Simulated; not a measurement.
# Which transitions make the dielectric constant of BaTiO₃?

BaTiO₃ in the tetragonal space group P4mm, with a = 4.000 Å and c = 4.018 Å. The run used PBE, for independent particles, on a mesh of 8 × 8 × 8 k-points with the bands interpolated in between, with Gaussian lines of 0.17 eV full width. The field points across the optic axis.

By the Kramers–Kronig relation, ε₂ at all energies fixes ε₁ at zero, which with the ions held still is ε∞.

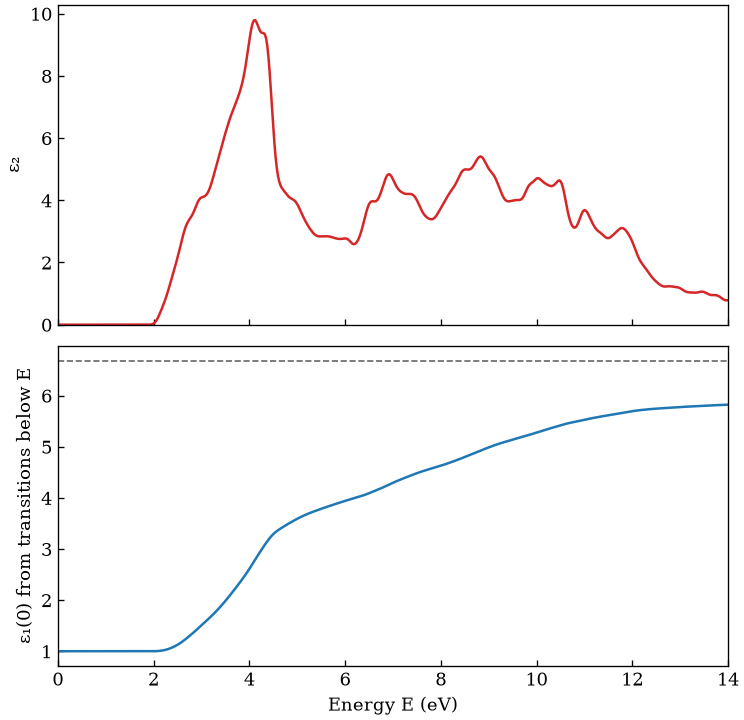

The lower curve adds up the transitions by ε₁(0) = 1 + (2/π) ∫ ε₂(E)/E dE, from zero to the energy on the axis. The dashed line marks where the run's own curve of ε₁ starts, 6.68. Half of what exceeds 1 is reached at 5.7 eV; transitions above 8 eV add 2.06. The integral ends at 5.82; the missing 0.86 belongs to transitions beyond the plot. Weighted with E instead of 1/E, the same integral counts electrons: up to 14 eV it comes to 9.5 electrons for each BaTiO₃.

Local fields, left out here, as a rule lower ε∞. Excitons are missing, so measured absorption is stronger near its onset. Since PBE tends to underestimate gaps, a measured ε∞ is probably lower.

Unless a measurement is named, the values are calculated.

The run (SCF, optical response and bands, PBE, BaTiO3, 5 atoms, k-mesh 6×6×6, cutoff 420 eV, dense mesh 8×8×8) took 37 s on 4 threads of Intel Xeon at 2.70GHz, shared host.
